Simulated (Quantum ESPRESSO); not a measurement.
# GaAs: electron bands

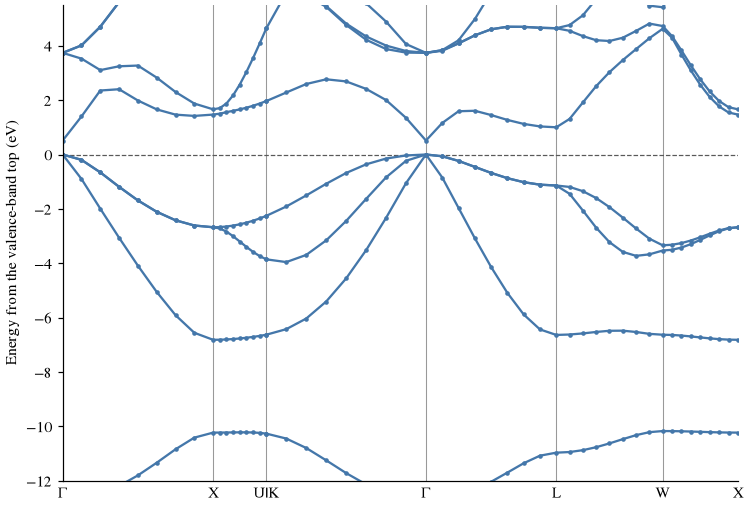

GaAs, cubic, space group F4̄3m (No. 216), a = 5.654 Å. The bands below were calculated in Quantum ESPRESSO with the PBE functional (a plane-wave cutoff of 1034 eV). Dots are the computed points. Zero is the top of the valence band.

Both band edges lie at Γ on this path. The smallest gap on the path, 0.51 eV, is a vertical one to within 0.01 eV. The uppermost set of filled bands, three in number, spans 6.8 eV on these lines. Gaps from PBE tend to fall short of measured ones, often by a third or more. The run leaves out spin–orbit coupling, which splits some of these bands by up to a few tenths of an eV.

Wall times in the study that this comes from, which may hold more runs than are used here (Quantum ESPRESSO's pw.x, PBE, GaAs, 2 atoms, cutoff 76 Ry), all on 4 MPI ranks of Arm Neoverse V1, shared host:

| run | k-mesh | wall time |
| --- | --- | --- |
| SCF | 6×6×6 | 6.8 s |
| bands at fixed density | – | 6.2 s |

Each time is that of one step. Some steps read the files of earlier runs, which need not all be listed here.

[This study's Quantum ESPRESSO runs used version 7.5.]
